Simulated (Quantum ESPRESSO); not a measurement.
**Energy-loss spectra of LiF (Griceite) at finite momentum**

What would EELS show for LiF (Griceite) at finite q?

Calculated with Quantum ESPRESSO 7.5; DFT, PBE, plane waves with norm-conserving potentials (PseudoDojo), scalar-relativistic, Liouville-Lanczos linear response at finite momentum transfer.

## 1. Set-up

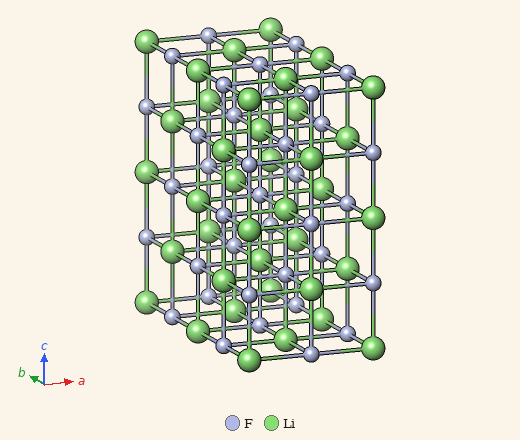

The starting structure, seen slightly off an axis (fluorine light blue, lithium green). 1×2×2 cells are drawn. This picture shows the conventional cell, with its axes. Some periodic images of atoms are drawn too.

## 2. Ground state

The self-consistent density comes first; it also tells whether there is a gap, which decides the occupations and the need for a Drude term.

This step: DFT, PBE, plane waves with norm-conserving potentials (PseudoDojo), scalar-relativistic, ground state (Quantum ESPRESSO 7.5).

File scf.in:

```
&control
  calculation = 'scf'
  prefix = 'x'
  outdir = './tmp'
  pseudo_dir = './'
  verbosity = 'high'
/
&system
  ibrav = 0
  nat = 2
  ntyp = 2
  ecutwfc = 90
  occupations = 'smearing'
  smearing = 'fd'
  degauss = 0.003675
  nbnd = 9
/
&electrons
  conv_thr = 1e-09
  electron_maxstep = 100
/
ATOMIC_SPECIES
  F 1.0 F.upf
  Li 1.0 Li.upf
CELL_PARAMETERS angstrom
  0.000000000000 2.014000000000 2.014000000000
  2.014000000000 0.000000000000 2.014000000000
  2.014000000000 2.014000000000 0.000000000000
ATOMIC_POSITIONS crystal
  F 0.500000000000 0.500000000000 0.500000000000
  Li 0.000000000000 0.000000000000 0.000000000000
K_POINTS automatic
  10 10 10 0 0 0
```

On the command line:

```bash
> mpirun -n 4 pw.x -nk 4 -in scf.in
```

Output:

```text
for quantum simulation of materials; please cite

     using ibrav=0 with symmetry is DISCOURAGED, use correct ibrav instead

     G-vector sticks info
     --------------------
     sticks:   dense  smooth     PW     G-vecs:    dense   smooth      PW
     Sum         721     721    223                12675    12675    2133

     Using Slab Decomposition

     bravais-lattice index     =            0
     lattice parameter (alat)  =       5.3824  a.u.
[...]
hartree contribution      =      16.67874497 Ry
     xc contribution           =     -14.60520930 Ry
     ewald contribution        =     -40.94827666 Ry

     convergence has been achieved in   9 iterations

     XML data file, charge density, pseudopotentials, collected wavefunctions

                                        0.00s GPU  (     349 calls)

=------------------------------------------------------------------------------=
   JOB DONE.
=------------------------------------------------------------------------------=
[key lines of the parts left out:]
!    total energy              =     -63.98234454 Ry
the Fermi energy is     8.9376 ev
```

It took 5.7 s on 4 MPI ranks of Arm Neoverse N1, shared host; peak memory 0.05 GiB; 22 s of CPU time.

Read-outs, printed or worked out from the files:

```
total energy           : -63.98 Ry
gap on the k-mesh      : 9.114 eV
direct gap on the mesh : 9.114 eV
```

There is a gap, 9.11 eV on this mesh (points off the mesh can give less).

## 3. Ground state with the final occupations

The ground state once more, with the occupations that the first run showed to fit.

scf.in, as its differences from that of step 2:

```diff
@@ -12,6 +12,3 @@
   ecutwfc = 90
-  occupations = 'smearing'
-  smearing = 'fd'
-  degauss = 0.003675
-  nbnd = 9
+  occupations = 'fixed'
 /
```

On the command line:

```bash
> mpirun -n 4 pw.x -nk 4 -in scf.in
```

Output:

```text
[banner, memory and clock lines left out]

     using ibrav=0 with symmetry is DISCOURAGED, use correct ibrav instead

     G-vector sticks info

     bravais-lattice index     =            0
     lattice parameter (alat)  =       5.3824  a.u.
     unit-cell volume          =     110.2567 (a.u.)^3
     number of atoms/cell      =            2
     number of atomic types    =            2
     number of electrons       =        10.00
     number of Kohn-Sham states=            5
[...]
!    total energy              =     -63.98234454 Ry
     estimated scf accuracy    <          1.0E-09 Ry

     The total energy is the sum of the following terms:
     one-electron contribution =     -25.10749167 Ry
     hartree contribution      =      16.67859513 Ry
     xc contribution           =     -14.60517133 Ry
     ewald contribution        =     -40.94827666 Ry

     convergence has been achieved in   7 iterations

     XML data file, charge density, pseudopotentials, collected wavefunctions

                                        0.00s GPU  (     261 calls)
```

It took 3.4 s on 4 MPI ranks; peak memory 0.05 GiB; 13 s of CPU time.

## 4. Loss function, TDDFT

At finite momentum transfer the loss function −Im 1/ε shows plasmons and single-particle transitions.

This step: DFT, PBE, plane waves with norm-conserving potentials (PseudoDojo), scalar-relativistic, Liouville-Lanczos linear response at finite momentum transfer (Quantum ESPRESSO 7.5).

File eels.in:

```
&lr_input
  prefix = 'x'
  outdir = './tmp'
  restart = .false.
/
&lr_control
  calculator = 'lanczos'
  itermax = 300
  q1 = 0.13599
  q2 = 0.0
  q3 = 0.0
  approximation = 'TDDFT'
  pseudo_hermitian = .true.
/
```

File spectrum.in:

```
&lr_input
  prefix = 'x'
  outdir = './tmp'
  eels = .true.
  itermax0 = 300
  itermax = 20000
  extrapolation = 'osc'
  epsil = 0.02205
  units = 1
  start = 0.0
  end = 40
  increment = 0.08
/
```

On the command line:

```bash
> mpirun -n 4 turbo_eels.x -nk 4 -in eels.in
> turbo_spectrum.x -in spectrum.in
```

Output:

```text
[banner, memory and clock lines left out]

     IMPORTANT: XC functional enforced from input :
     Exchange-correlation= PBE
                           (   1   4   3   4   0   0   0)
     Any further DFT definition will be discarded

     G-vector sticks info

     I. Timrov, N. Vast, R. Gebauer, and S. Baroni,
     Electron energy loss and inelastic x-ray scattering cross sections
     from time-dependent density-functional perturbation theory
     Phys. Rev. B 88, 064301 (2013); ibid. 91, 139901 (2015).

     I. Timrov, N. Vast, R. Gebauer, and S. Baroni,
     to time-dependent density-functional perturbation theory
     Comp. Phys. Commun. 196, 460 (2015).

     O. Motornyi, N. Vast, I. Timrov, O. Baseggio, S. Baroni, and A. Dal Corso
     Electron energy loss spectroscopy of bulk gold with ultrasoft
     pseudopotentials and the Liouville-Lanczos method
     Phys. Rev. B  102, 035156 (2020).

     Using the TDDFT approximation

     Transferred momentum: q = (   0.13599   0.00000   0.00000  ) in units 2*pi/a

     G-vector sticks info

     bravais-lattice index     =            0
     lattice parameter (alat)  =       5.3824  a.u.
     unit-cell volume          =     110.2567 (a.u.)^3
     number of atoms/cell      =            2
     number of atomic types    =            2
     number of electrons       =        10.00
     number of Kohn-Sham states=            5
     kinetic-energy cutoff     =      90.0000  Ry
     charge density cutoff     =     360.0000  Ry
     Exchange-correlation= PBE
                           (   1   4   3   4   0   0   0)

     celldm(1)=   5.382367  celldm(2)=   0.000000  celldm(3)=   0.000000
     celldm(4)=   0.000000  celldm(5)=   0.000000  celldm(6)=   0.000000

     crystal axes: (cart. coord. in units of alat)
               a(1) = (   0.000000   0.707107   0.707107 )
               a(2) = (   0.707107   0.000000   0.707107 )
               a(3) = (   0.707107   0.707107   0.000000 )

     reciprocal axes: (cart. coord. in units 2 pi/alat)
               b(1) = ( -0.707107  0.707107  0.707107 )
               b(2) = (  0.707107 -0.707107  0.707107 )
               b(3) = (  0.707107  0.707107 -0.707107 )

     ./F.upf
     Pseudo is Norm-conserving + core correction, Zval =  7.0
     Generated using ONCVPSP code by D. R. Hamann
     Using radial grid of  832 points,  5 beta functions with:
                l(1) =   0
                l(2) =   0
                l(3) =   1
                l(4) =   1
                l(5) =   2

     ./Li.upf
     Pseudo is Norm-conserving, Zval =  3.0
     Generated using ONCVPSP code by D. R. Hamann
     Using radial grid of 1944 points,  4 beta functions with:
                l(1) =   0
                l(2) =   0
                l(3) =   1
                l(4) =   1

     atomic species   valence    mass     pseudopotential
     F                 7.00     1.00000     F ( 1.00)
     Li                3.00     1.00000     Li( 1.00)

     48 Sym. Ops., with inversion, found

   Cartesian axes

     site n.     atom                  positions (alat units)
         1        F      tau(   1) = (   0.7071068   0.7071068   0.7071068  )
         2        Li     tau(   2) = (   0.0000000   0.0000000   0.0000000  )

     number of k points=   360

     Number of k-points >= 100: set verbosity='high' to print them.

     Dense  grid:    12675 G-vectors     FFT dimensions: (  36,  36,  36)

     The potential is recalculated from file :

     Starting wfcs are    6 atomic wfcs

     Band Structure Calculation
     Davidson diagonalization with overlap

     ethr =  1.00E-11,  avg # of iterations =  8.1

     End of band structure calculation

     Number of k-points >= 100: set verbosity='high' to print the bands.

     highest occupied level (ev):     0.9068

     XML data file, pseudopotentials, collected wavefunctions

     bravais-lattice index     =            0
     lattice parameter (a_0)   =       5.3824  a.u.
     unit-cell volume          =     110.2567 (a.u.)^3
     number of atoms/cell      =            2
     number of atomic types    =            2
     kinetic-energy cut-off    =      90.0000  Ry
     charge density cut-off    =     360.0000  Ry
     Exchange-correlation= PBE
                           (   1   4   3   4   0   0   0)

     celldm(1)=    5.38237  celldm(2)=    0.00000  celldm(3)=    0.00000
     celldm(4)=    0.00000  celldm(5)=    0.00000  celldm(6)=    0.00000

     crystal axes: (cart. coord. in units of a_0)
               a(1) = (  0.0000  0.7071  0.7071 )
               a(2) = (  0.7071  0.0000  0.7071 )
               a(3) = (  0.7071  0.7071  0.0000 )

     reciprocal axes: (cart. coord. in units 2 pi/a_0)
               b(1) = ( -0.7071  0.7071  0.7071 )
               b(2) = (  0.7071 -0.7071  0.7071 )
               b(3) = (  0.7071  0.7071 -0.7071 )

     Atoms inside the unit cell:

   Cartesian axes

     site n.  atom      mass           positions (a_0 units)
        1     F       1.0000   tau( 1) = (    0.70711    0.70711    0.70711  )
        2     Li      1.0000   tau( 2) = (    0.00000    0.00000    0.00000  )

      8 Sym.Ops. (no q -> -q+G )

                                    s                        frac. trans.

      isym =  1     identity

 cryst.   s( 1) = (     1          0          0      )
                  (     0          1          0      )
                  (     0          0          1      )

 cart.    s( 1) = (  1.0000000 -0.0000000  0.0000000 )
                  ( -0.0000000  1.0000000  0.0000000 )
                  ( -0.0000000  0.0000000  1.0000000 )

 cryst.   s( 2) = (    -1          0          0      )
                  (    -1          0          1      )
                  (    -1          1          0      )

 cart.    s( 2) = (  1.0000000  0.0000000 -0.0000000 )
                  ( -0.0000000 -1.0000000 -0.0000000 )
                  ( -0.0000000 -0.0000000 -1.0000000 )

 cryst.   s( 3) = (     0         -1          1      )
                  (     0          0          1      )
                  (    -1          0          1      )

 cart.    s( 3) = (  1.0000000 -0.0000000 -0.0000000 )
                  ( -0.0000000 -0.0000000  1.0000000 )
                  ( -0.0000000 -1.0000000  0.0000000 )

 cryst.   s( 4) = (     0          1         -1      )
                  (    -1          1          0      )
                  (     0          1          0      )

 cart.    s( 4) = (  1.0000000  0.0000000  0.0000000 )
                  ( -0.0000000  0.0000000 -1.0000000 )
                  ( -0.0000000  1.0000000 -0.0000000 )

 cryst.   s( 5) = (     0         -1          1      )
[...]
cart.    s( 5) = (  1.0000000 -0.0000000 -0.0000000 )
[...]
cryst.   s( 6) = (     0          1         -1      )
[...]
cart.    s( 6) = (  1.0000000  0.0000000  0.0000000 )
[...]
cryst.   s( 7) = (    -1          0          0      )
                  (    -1          1          0      )
                  (    -1          0          1      )

 cart.    s( 7) = (  1.0000000 -0.0000000  0.0000000 )
                  ( -0.0000000 -0.0000000 -1.0000000 )
                  ( -0.0000000 -1.0000000 -0.0000000 )

 cryst.   s( 8) = (     1          0          0      )
                  (     0          0          1      )
                  (     0          1          0      )

 cart.    s( 8) = (  1.0000000  0.0000000 -0.0000000 )
                  ( -0.0000000  0.0000000  1.0000000 )
                  ( -0.0000000  1.0000000  0.0000000 )

     G cutoff =  264.1736  (  12675 G-vectors)     FFT grid: ( 36, 36, 36)
     number of k points=   360
                       cart. coord. in units 2pi/a_0
        k(    1) = (   0.0000000   0.0000000   0.0000000), wk =   0.0020000
        k(    2) = (   0.1359900   0.0000000   0.0000000), wk =   0.0000000
        k(    3) = (   0.0707107   0.0707107  -0.0707107), wk =   0.0080000
        k(    4) = (   0.2067007   0.0707107  -0.0707107), wk =   0.0000000
        k(    5) = (   0.1414214   0.1414214  -0.1414214), wk =   0.0080000
        k(    6) = (   0.2774114   0.1414214  -0.1414214), wk =   0.0000000
        k(    7) = (   0.2121320   0.2121320  -0.2121320), wk =   0.0080000
        k(    8) = (   0.3481220   0.2121320  -0.2121320), wk =   0.0000000
        k(    9) = (   0.2828427   0.2828427  -0.2828427), wk =   0.0080000
        k(   10) = (   0.4188327   0.2828427  -0.2828427), wk =   0.0000000
        k(   11) = (  -0.3535534  -0.3535534   0.3535534), wk =   0.0080000
        k(   12) = (  -0.2175634  -0.3535534   0.3535534), wk =   0.0000000
        k(   13) = (   0.1414214  -0.0000000   0.0000000), wk =   0.0020000
        k(   14) = (   0.2774114  -0.0000000   0.0000000), wk =   0.0000000
        k(   15) = (   0.2121320   0.0707107  -0.0707107), wk =   0.0080000
        k(   16) = (   0.3481220   0.0707107  -0.0707107), wk =   0.0000000
[...]
k(  353) = (  -0.3535534   0.6363961  -0.0707107), wk =   0.0160000
        k(  354) = (  -0.2175634   0.6363961  -0.0707107), wk =   0.0000000
        k(  355) = (   0.0000000  -0.2828427  -0.7071068), wk =   0.0080000
        k(  356) = (   0.1359900  -0.2828427  -0.7071068), wk =   0.0000000
        k(  357) = (   0.2828427  -0.0000000  -0.7071068), wk =   0.0040000
        k(  358) = (   0.4188327  -0.0000000  -0.7071068), wk =   0.0000000
        k(  359) = (  -0.2828427  -0.0000000   0.7071068), wk =   0.0040000
        k(  360) = (  -0.1468527  -0.0000000   0.7071068), wk =   0.0000000

     ./F.upf
     Pseudo is Norm-conserving + core correction, Zval =  7.0
     Generated using ONCVPSP code by D. R. Hamann
     Using radial grid of  832 points,  5 beta functions with:
                l(1) =   0
                l(2) =   0
                l(3) =   1
                l(4) =   1
                l(5) =   2

     ./Li.upf
     Pseudo is Norm-conserving, Zval =  3.0
     Generated using ONCVPSP code by D. R. Hamann
     Using radial grid of 1944 points,  4 beta functions with:
                l(1) =   0
                l(2) =   0
                l(3) =   1
                l(4) =   1

     LANCZOS LINEAR-RESPONSE SPECTRUM CALCULATION

     Using the pseudo-Hermitian Lanczos algorithm

     Number of Lanczos iterations =    300

     Lanczos iteration:      1
     alpha(00000001)=  0.000000
     beta (00000001)=  0.365757
     gamma(00000001)=  0.365757
     z1=       1  0.000000000000000E+00  0.000000000000000E+00

     Lanczos iteration:      2
     alpha(00000002)=  0.000000
     beta (00000002)= 10.045089
     gamma(00000002)= 10.045089
     z1=       1  0.364114945244720E-01 -0.545916701768870E-19

     Lanczos iteration:      3
     alpha(00000003)=  0.000000
     beta (00000003)= 24.155665
     gamma(00000003)= 24.155665
     z1=       1  0.000000000000000E+00  0.000000000000000E+00

     Lanczos iteration:      4
     alpha(00000004)=  0.000000
     beta (00000004)= 35.130655
     gamma(00000004)= 35.130655
     z1=       1 -0.250363644442512E-01  0.164483905936568E-15

     Lanczos iteration:      5
     alpha(00000005)=  0.000000
     beta (00000005)= 48.659300
     gamma(00000005)= 48.659300
     z1=       1  0.000000000000000E+00  0.000000000000000E+00

     Lanczos iteration:      6
     alpha(00000006)=  0.000000
     beta (00000006)= 54.736723
     gamma(00000006)= 54.736723
     z1=       1  0.222565748070752E-01 -0.209620210478561E-15

     Lanczos iteration:      7
     alpha(00000007)=  0.000000
     beta (00000007)= 43.425576
     gamma(00000007)= 43.425576
     z1=       1  0.000000000000000E+00  0.000000000000000E+00

     Lanczos iteration:      8
     alpha(00000008)=  0.000000
     beta (00000008)= 41.848555
     gamma(00000008)= 41.848555
     z1=       1 -0.230952918560684E-01  0.255624165898990E-15

     Lanczos iteration:      9
     alpha(00000009)=  0.000000
     beta (00000009)= 45.441834
     gamma(00000009)= 45.441834
     z1=       1  0.000000000000000E+00  0.000000000000000E+00

     Lanczos iteration:     10
     alpha(00000010)=  0.000000
     beta (00000010)= 50.346078
     gamma(00000010)= 50.346078
     z1=       1  0.208455647753901E-01 -0.187439731144189E-15

[... 280 further cycles ...]
     Lanczos iteration:    291
     alpha(00000291)=  0.000000
     beta (00000291)= 45.954682
     gamma(00000291)= 45.954682
     z1=       1  0.000000000000000E+00  0.000000000000000E+00

     Lanczos iteration:    292
     alpha(00000292)=  0.000000
     beta (00000292)= 46.571104
     gamma(00000292)= 46.571104
     z1=       1 -0.163146089506392E-02  0.249610705543333E-14

     Lanczos iteration:    293
     alpha(00000293)=  0.000000
     beta (00000293)= 46.093394
     gamma(00000293)= 46.093394
     z1=       1  0.000000000000000E+00  0.000000000000000E+00

     Lanczos iteration:    294
     alpha(00000294)=  0.000000
     beta (00000294)= 46.494371
     gamma(00000294)= 46.494371
     z1=       1  0.161739095808443E-02 -0.288835259701175E-14

     Lanczos iteration:    295
     alpha(00000295)=  0.000000
     beta (00000295)= 45.943716
     gamma(00000295)= 45.943716
     z1=       1  0.000000000000000E+00  0.000000000000000E+00

     Lanczos iteration:    296
     alpha(00000296)=  0.000000
     beta (00000296)= 46.749767
     gamma(00000296)= 46.749767
     z1=       1 -0.158950432314741E-02  0.324855095969025E-14

     Lanczos iteration:    297
     alpha(00000297)=  0.000000
     beta (00000297)= 45.902654
     gamma(00000297)= 45.902654
     z1=       1  0.000000000000000E+00  0.000000000000000E+00

     Lanczos iteration:    298
     alpha(00000298)=  0.000000
     beta (00000298)= 46.547206
     gamma(00000298)= 46.547206
     z1=       1  0.156749414947833E-02 -0.361484687025237E-14

     Lanczos iteration:    299
     alpha(00000299)=  0.000000
     beta (00000299)= 45.971801
     gamma(00000299)= 45.971801
     z1=       1  0.000000000000000E+00  0.000000000000000E+00

     Lanczos iteration:    300
     alpha(00000300)=  0.000000
     beta (00000300)= 46.676331
     gamma(00000300)= 46.676331
     z1=       1 -0.154383460315146E-02  0.396855526999974E-14
     End of Lanczos iterations

     Finished linear response calculation...

                                        0.00s GPU  (     150 calls)
                                        0.00s GPU  (    6750 calls)

     US routines

     EELS routines
                                        0.00s GPU  (     150 calls)
```

Elapsed: 3.5 min, on 4 MPI ranks; peak memory 0.11 GiB.

Numbers from this step:

```
f-sum rule violated by                                    : 72.79 %
centre of weight of the strongest loss peak in the window : 24.09 eV
```

(Part 1 of 2 ends here.)

[Machine, clock, banner and «Message from routine» lines are left out of the logs.]

[Logs are printed without paths, hosts, clocks, repeated set-up lines and the standing remarks that a program may print on its own settings, such as how far it seeks lower states.]

[Hosts, paths, dates, database ids (printed as entryN), source tags and the programs' standing remarks are cut or masked in the printed files.]
